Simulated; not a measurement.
**CaZrS3 (Pnma): converging the G0W0 gap**

How do accuracy and time trade against each other in G0W0 on CaZrS3 (Pnma)?

Calculated with an electronic-structure code; G0W0 on LDA, plane waves, PAW.

**1. Set-up**

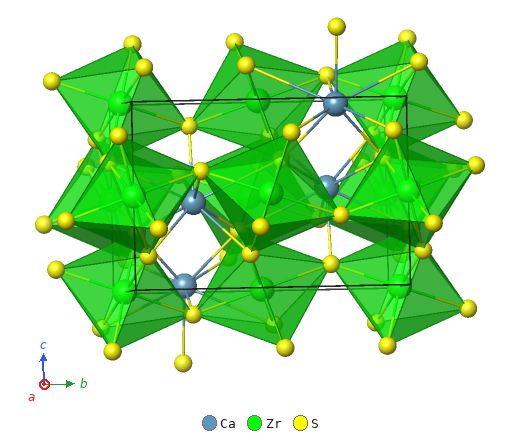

The cell as given, slightly off an axis (calcium blue, zirconium green, sulfur yellow). Some periodic images of atoms are drawn too.

The cell and positions are those that the Materials Project relaxed with its own functionals (PBE, PBE+U or r2SCAN), kept fixed. The default PAW set here is soft_2. Its files were made with PBE.

**2. 143 empty bands, screening to 27 eV**

G0W0 replaces the xc potential by the self-energy, built once from these orbitals. Only a window of levels is corrected, while the sums run over the empty bands that the input names.

File input.yaml:

```yaml
crystal:
  lattice:
    - [7.082334, 0.0, 0.0]
    - [0.0, 9.662054, 0.0]
    - [0.0, 0.0, 6.5877]
  atoms:
    - { symbol: Ca, position: [0.09278, 0.25, 0.033387] }
    - { symbol: Ca, position: [0.40722, 0.75, 0.533387] }
    - { symbol: Ca, position: [0.59278, 0.25, 0.466613] }
    - { symbol: Ca, position: [0.90722, 0.75, 0.966613] }
    - { symbol: Zr, position: [0.0, 0.0, 0.5] }
    - { symbol: Zr, position: [0.5, 0.0, 0.0] }
    - { symbol: Zr, position: [0.5, 0.5, 0.0] }
    - { symbol: Zr, position: [0.0, 0.5, 0.5] }
    - { symbol: S, position: [0.190566, 0.56411, 0.816615] }
    - { symbol: S, position: [0.309434, 0.43589, 0.316615] }
    - { symbol: S, position: [0.690566, 0.93589, 0.683385] }
    - { symbol: S, position: [0.809434, 0.06411, 0.183385] }
    - { symbol: S, position: [0.809434, 0.43589, 0.183385] }
    - { symbol: S, position: [0.690566, 0.56411, 0.683385] }
    - { symbol: S, position: [0.309434, 0.06411, 0.316615] }
    - { symbol: S, position: [0.190566, 0.93589, 0.816615] }
    - { symbol: S, position: [0.965508, 0.25, 0.625417] }
    - { symbol: S, position: [0.534492, 0.75, 0.125417] }
    - { symbol: S, position: [0.465508, 0.25, 0.874583] }
    - { symbol: S, position: [0.034492, 0.75, 0.374583] }
kpoints:
  mp_grid: { grid: [2, 2, 2] }
hamiltonian:
  xc: lda
scf:
  occupations: { method: fixed }
gw:
  n_empty_bands: 143
  ecut_chi: 27
  qp_bands: [v4, c4]
  qp_kpoints: band_edges
  screening: { model: contour_deformation }
```

Command:

```
dft run input.yaml --threads 24 --pin off --max-ram 82944MiB --backend cuda --events-out ev --progress --plain --runs-dir out --devices 1 --max-vram 78GiB
```

Numbers of over 12 decimals in the logs are rounded to 6 here.

What it wrote:

```text
GPUs: using 1 of 1 available (devices: 1).
Engine: dft, aarch64-unknown-linux-gnu
Pseudopotentials: kind: paw
Pseudopotential: Ca, paw, valence charge 10, recommended cutoff 420 eV (normal), Ca.paw
Pseudopotential: Zr, paw, valence charge 12, recommended cutoff 420 eV (normal), Zr.paw
Pseudopotential: S, paw, valence charge 6, recommended cutoff 420 eV (normal), S.paw
Functional definition: SPW92
  exchange = slater_x
  correlation = pw_c
[...]
Crystal: 20 atoms, lattice volume = 450.796 Å³
Basis set: ecut = 420 eV, 8793 PW (Γ)
Bands: 100, of which v1, the nominal top of the filled ones, is band 80 counted from 1 (79 counted from 0)
Symmetry: 8 space group operations
Space group: Pnma (ITA 62), of the structure as read, at distance tolerance 7.7e-5 Å
k-points: 8
Non-local potential: Ca, projectors of the file, l = 0: 3, l = 1: 2, l = 2: 2
Non-local potential: Zr, projectors of the file, l = 0: 3, l = 1: 2, l = 2: 2, l = 3: 2
Non-local potential: S, projectors of the file, l = 0: 2, l = 1: 2, l = 2: 2
PAW form: soft (Blöchl's): semilocal exchange-correlation on the pseudo side does not see the compensation charge
PAW frozen core: Ca, regenerated for the run's functional, and the local potential with it (the file was generated under x = pbe(κ = 0.804, μ = 0.219515), c = pbe(β = 0.066725))
PAW frozen core: Zr, regenerated for the run's functional, and the local potential with it (the file was generated under x = pbe(κ = 0.804, μ = 0.219515), c = pbe(β = 0.066725))
PAW frozen core: S, regenerated for the run's functional, and the local potential with it (the file was generated under x = pbe(κ = 0.804, μ = 0.219515), c = pbe(β = 0.066725))
PAW one-centre angular grid: Ca, 110 points (default); XC on 64 Gauss nodes
PAW one-centre angular grid: Zr, 590 points (default); XC on 64 Gauss nodes
PAW one-centre angular grid: S, 110 points (default); XC on 64 Gauss nodes
Initial density: superposition of atomic densities (neutral atoms: chi_scale 0, normalization atom), corrected by the library's trained network
Initial wavefunctions: pseudopotential atomic-orbital guess
[...]
Functional: x = slater, c = lda
SCF iter   1: F=—  HF=-33870.812834 eV  |F-HF|=—  |Δ(HF+E_count)|=         —  Δρ=6.45e-3  dr2=2.43e-1  ethr=1.77e-3  ⟨swp⟩=5.4  Hψ=2887  notcnv=0  defer=120
preconditioner: auto → Resta (q_TF=auto, 2.296 Å⁻¹)  ε∞=6.3  [insulator: Δε(μ)=0.983 eV  Ē_g=7.453 eV  n_scr=94 (ndim 8)  ℏωp=17.1 eV  f_vac=0.000  ε∞_Penn≈6.3]
SCF iter   2: F=—  HF=-33870.765007 eV  |F-HF|=—  |Δ(HF+E_count)|=   4.78e-2  Δρ=3.03e-3  dr2=2.98e-2  ethr=1.52e-4  ⟨swp⟩=2.1  Hψ=1225  notcnv=0  defer=140
SCF iter   3: F=—  HF=-33870.758944 eV  |F-HF|=—  |Δ(HF+E_count)|=   6.06e-3  Δρ=1.23e-3  dr2=5.94e-3  ethr=1.86e-5  ⟨swp⟩=1.5  Hψ=724  notcnv=0  defer=140
SCF iter   4: F=—  HF=-33870.757866 eV  |F-HF|=—  |Δ(HF+E_count)|=   1.08e-3  Δρ=1.42e-4  dr2=6.54e-5  ethr=3.71e-6  ⟨swp⟩=2.0  Hψ=946  notcnv=0  defer=127
SCF iter   5: F=—  HF=-33870.757889 eV  |F-HF|=—  |Δ(HF+E_count)|=   2.36e-5  Δρ=2.58e-5  dr2=4.98e-6  ethr=4.09e-8  ⟨swp⟩=2.0  Hψ=1182  notcnv=0  defer=92
SCF iter   6: F=—  HF=-33870.757890 eV  |F-HF|=—  |Δ(HF+E_count)|=   3.31e-7  Δρ=6.98e-6  dr2=2.60e-7  ethr=3.11e-9  ⟨swp⟩=2.0  Hψ=1192  notcnv=0  defer=92
SCF iter   7: F=-33870.757890 eV  HF=-33870.757890 eV  |F-HF|=4.45e-9  |Δ(HF+E_count)|=   3.35e-8  Δρ=1.55e-6  dr2=1.86e-8  ethr=6.25e-11  ⟨swp⟩=14.1  Hψ=3610  notcnv=0
SCF 1 converged in 7 iterations: F = -33870.757890 eV  dr2 = 1.86e-8
  greatest PAW one-centre occupation: 0.997 electrons in one spin orbital (limit 2), on the Zr atom at site 6 (counted from 0), in its partial waves of l = 0
[...]
NSCF: frozen V_eff on 8 k-points
the band table was solved once the SCF had ended and its energy, with any forces and stress, was formed, with the checks that follow a solve (3093 applications of the Hamiltonian). They found nothing against the state; the energy, forces and stress were not computed again (output.eigenvalues in the input reference)
[...]
NSCF: frozen V_eff on 8 k-points
G₀W₀ screening: q 1/8
[... further progress lines ...]
SCF converged after 7 iterations
[...]
0    84      8.1035    -9.9164    -4.1794   -15.5950  0.7434     9.6637     9.6026  root
     1    77      6.0792   -17.3548     2.6946   -15.0953  0.7344     6.5093     6.5144  root
     1    78      6.0792   -17.3548     2.6946   -15.0953  0.7344     6.5093     6.5144  root
     1    79      6.1146   -17.4342     2.8900   -14.8904  0.7309     6.4574     6.4608  root
     1    80      6.1146   -17.4342     2.8900   -14.8904  0.7309     6.4574     6.4608  root
     1    81      8.5750    -9.3760    -4.2652   -15.0924  0.7416    10.0931    10.0262  root
     1    82      8.5750    -9.3760    -4.2652   -15.0924  0.7416    10.0931    10.0262  root
     1    83      8.7531   -10.4545    -3.8871   -15.7652  0.7374    10.2402    10.1766  root
     1    84      8.7531   -10.4545    -3.8871   -15.7652  0.7374    10.2402    10.1766  root
     2    77      6.3382   -17.9403     2.7972   -15.5934  0.7395     6.7833     6.7884  root
     2    78      6.3382   -17.9403     2.7972   -15.5934  0.7395     6.7833     6.7884  root
     2    79      6.3399   -17.6830     2.7095   -15.4168  0.7395     6.7782     6.7832  root
     2    80      6.3399   -17.6830     2.7095   -15.4168  0.7395     6.7782     6.7832  root
     2    81      7.9433    -9.7046    -4.1878   -15.3760  0.7447     9.4851     9.4270  root
     2    82      7.9433    -9.7046    -4.1878   -15.3760  0.7447     9.4851     9.4270  root
     2    83      8.5042   -10.2949    -3.9200   -15.6748  0.7414    10.0275     9.9641  root
     2    84      8.5042   -10.2949    -3.9200   -15.6748  0.7414    10.0275     9.9641  root
     3    77      6.2471   -17.7064     2.9195   -15.1745  0.7331     6.6306     6.6347  root
     3    78      6.2471   -17.7064     2.9195   -15.1745  0.7331     6.6306     6.6347  root
     3    79      6.3273   -17.3651     2.7904   -14.9769  0.7344     6.7254     6.7296  root
     3    80      6.3273   -17.3651     2.7904   -14.9769  0.7344     6.7254     6.7296  root
     3    81      8.7072    -9.5512    -4.3255   -15.3441  0.7377    10.2471    10.1747  root
     3    82      8.7072    -9.5512    -4.3255   -15.3441  0.7377    10.2471    10.1747  root
     3    83      8.7749    -9.6359    -4.3172   -15.4055  0.7365    10.2990    10.2273  root
[...]
7    77      6.1090   -17.3441     2.8483   -14.8881  0.7300     6.4969     6.5012  root
     7    78      6.1090   -17.3441     2.8483   -14.8881  0.7300     6.4969     6.5012  root
     7    79      6.1090   -17.3441     2.8483   -14.8881  0.7300     6.4969     6.5012  root
     7    80      6.1090   -17.3441     2.8483   -14.8881  0.7300     6.4969     6.5012  root
     7    81      8.4521   -10.1849    -3.8980   -15.5142  0.7424     9.9432     9.8835  root
     7    82      8.4521   -10.1849    -3.8980   -15.5142  0.7424     9.9432     9.8835  root
     7    83      8.4521   -10.1849    -3.8980   -15.5142  0.7424     9.9432     9.8835  root
     7    84      8.4521   -10.1849    -3.8980   -15.5142  0.7424     9.9432     9.8835  root
```

Wall time 4.3 s (1 × NVIDIA GB200 (shared by 2 runs) with 24 threads of Arm Neoverse V2, shared host); peak memory 1.6 GiB; 11 s of CPU time.

In the SCF lines HF is the Harris–Foulkes energy and dr2 the Hartree energy of the density residual, in eV; the loop may stop once dr2 is under the threshold and the program's other checks hold. Hψ counts applications of the Hamiltonian.

This step gave:

- bands summed: 223
- RPA ε∞ on this mesh (eigenvalues): 11.66, 12.03, 14.77
- plane waves in the screening matrix: 135
- q-points in the mesh: 8
- G0W0 gap on the mesh: 2.073 eV
- k of the valence top: 0, 0, 0
- k of the conduction bottom: 0, 0, 0
- starting gap on the mesh: 1.092 eV
- Z at the valence top: 0.7462
- Z at the conduction bottom: 0.7481
- least direct G0W0 gap on the computed points: 2.073 eV

The gap on the mesh goes from 1.09 eV to 2.07 eV, a correction of +0.98 eV. Between the two edge states, bare exchange in place of the xc potential would open the gap by 7.56 eV, and correlation takes back 6.58 eV.

**3. 406 empty bands, screening to 54 eV**

Another rung: the empty bands reach about as high as the screening cutoff, so the two stay in balance.

input.yaml: that of step 2 with these lines changed.

```diff
@@ -33,4 +33,4 @@
 gw:
-  n_empty_bands: 143
-  ecut_chi: 27
+  n_empty_bands: 406
+  ecut_chi: 54
   qp_bands: [v4, c4]
```

What it wrote:

```text
GPUs: using 1 of 1 available (devices: 1).
[...]
Crystal: 20 atoms, lattice volume = 450.796 Å³
Basis set: ecut = 420 eV, 8793 PW (Γ)
Bands: 100, of which v1, the nominal top of the filled ones, is band 80 counted from 1 (79 counted from 0)
Symmetry: 8 space group operations
[...]
k-points: 8
[...]
SCF iter   1: F=—  HF=-33870.812834 eV  |F-HF|=—  |Δ(HF+E_count)|=         —  Δρ=6.45e-3  dr2=2.43e-1  ethr=1.77e-3  ⟨swp⟩=5.4  Hψ=2887  notcnv=0  defer=120
[...]
SCF iter   7: F=-33870.757890 eV  HF=-33870.757890 eV  |F-HF|=4.45e-9  |Δ(HF+E_count)|=   3.35e-8  Δρ=1.55e-6  dr2=1.86e-8  ethr=6.25e-11  ⟨swp⟩=14.1  Hψ=3610  notcnv=0
SCF 1 converged in 7 iterations: F = -33870.757890 eV  dr2 = 1.86e-8
[...]
NSCF: frozen V_eff on 8 k-points
[...]
G₀W₀ screening: q 1/8
[... further progress lines ...]
SCF converged after 7 iterations
[...]
0    84      8.1035    -9.9164    -4.7058   -15.5950  0.7331     9.1233     9.0762  root
     1    77      6.0792   -17.3548     2.3171   -15.0953  0.7234     6.1367     6.1369  root
     1    78      6.0792   -17.3548     2.3171   -15.0953  0.7234     6.1367     6.1369  root
     1    79      6.1146   -17.4342     2.5360   -14.8904  0.7194     6.1068     6.1068  root
     1    80      6.1146   -17.4342     2.5360   -14.8904  0.7194     6.1068     6.1068  root
     1    81      8.5750    -9.3760    -4.7660   -15.0924  0.7317     9.5727     9.5254  root
     1    82      8.5750    -9.3760    -4.7660   -15.0924  0.7317     9.5727     9.5254  root
     1    83      8.7531   -10.4545    -4.3958   -15.7652  0.7266     9.7098     9.6679  root
[...]
7    81      8.4521   -10.1849    -4.4044   -15.5142  0.7316     9.4178     9.3771  root
     7    82      8.4521   -10.1849    -4.4044   -15.5142  0.7316     9.4178     9.3771  root
     7    83      8.4521   -10.1849    -4.4044   -15.5142  0.7316     9.4178     9.3771  root
     7    84      8.4521   -10.1849    -4.4044   -15.5142  0.7316     9.4178     9.3771  root
```

Run time: 6.3 s. Hardware: 1 × NVIDIA GB200 (shared by 2 runs) with 24 threads; peak memory 2.3 GiB.

Numbers from this step:

| Item | Value |
| --- | --- |
| bands summed | 486 |
| RPA ε∞ on this mesh (eigenvalues) | 11.66, 12.03, 14.76 |
| plane waves in the screening matrix | 393 |
| q-points in the mesh | 8 |
| G0W0 gap on the mesh | 1.955 eV |
| k of the valence top | 0, 0, 0 |
| k of the conduction bottom | 0, 0, 0 |
| starting gap on the mesh | 1.092 eV |
| Z at the valence top | 0.7342 |
| Z at the conduction bottom | 0.7381 |
| least direct G0W0 gap on the computed points | 1.955 eV |

Against the run with 2×2×2 mesh, 143 empty bands, screening to 27 eV, the gap moves by −0.12 eV.

**4. 873 empty bands, screening to 90 eV**

input.yaml: that of step 3 with these lines changed.

```diff
@@ -33,4 +33,4 @@
 gw:
-  n_empty_bands: 406
-  ecut_chi: 54
+  n_empty_bands: 873
+  ecut_chi: 90.0
   qp_bands: [v4, c4]
```

What it wrote:

```text
GPUs: using 1 of 1 available (devices: 1).
[...]
Crystal: 20 atoms, lattice volume = 450.796 Å³
Basis set: ecut = 420 eV, 8793 PW (Γ)
Bands: 100, of which v1, the nominal top of the filled ones, is band 80 counted from 1 (79 counted from 0)
Symmetry: 8 space group operations
[...]
k-points: 8
[...]
2    83      8.5042   -10.2949    -4.6699   -15.6748  0.7261     9.2343     9.2142  root *
     2    84      8.5042   -10.2949    -4.6699   -15.6748  0.7261     9.2343     9.2142  root *
[...]
7    81      8.4521   -10.1849    -4.6401   -15.5142  0.7270     9.1598     9.1414  root
     7    82      8.4521   -10.1849    -4.6401   -15.5142  0.7270     9.1598     9.1414  root
     7    83      8.4521   -10.1849    -4.6401   -15.5142  0.7270     9.1598     9.1414  root
     7    84      8.4521   -10.1849    -4.6401   -15.5142  0.7270     9.1598     9.1414  root
[key lines of the parts left out:]
SCF converged after 7 iterations
```

Wall time 16 s (1 × NVIDIA GB200 (shared by 2 runs) with 24 threads); peak memory 3.6 GiB.

This step gave:

* bands summed: 953
* RPA ε∞ on this mesh (eigenvalues): 11.56, 11.94, 14.63
* plane waves in the screening matrix: 879
* G0W0 gap on the mesh: 2.002 eV
* k of the valence top: 0, 0, 0
* k of the conduction bottom: 0, 0, 0
* starting gap on the mesh: 1.092 eV
* least direct G0W0 gap on the computed points: 2.002 eV

Against the run with 2×2×2 mesh, 406 empty bands, screening to 54 eV, the gap moves by +0.05 eV.

[end of part 1 of 2]

[Paths, hosts, dates, memory and timing lines, banners, echoed tables and standing remarks are left out of the program output.]

[Logs are printed without paths, hosts, clocks, repeated set-up lines and the standing remarks that a program may print on its own settings, such as how far it seeks lower states.]

[Runs of the session that timed out or met a known fault of the program may be left out.]

[Cells called generated may have been cut or substituted from an entry of the Crystallography Open Database or the Materials Project.]

[Hosts, paths, dates, database ids (printed as entryN), source tags and the programs' standing remarks are cut or masked in the printed files.]
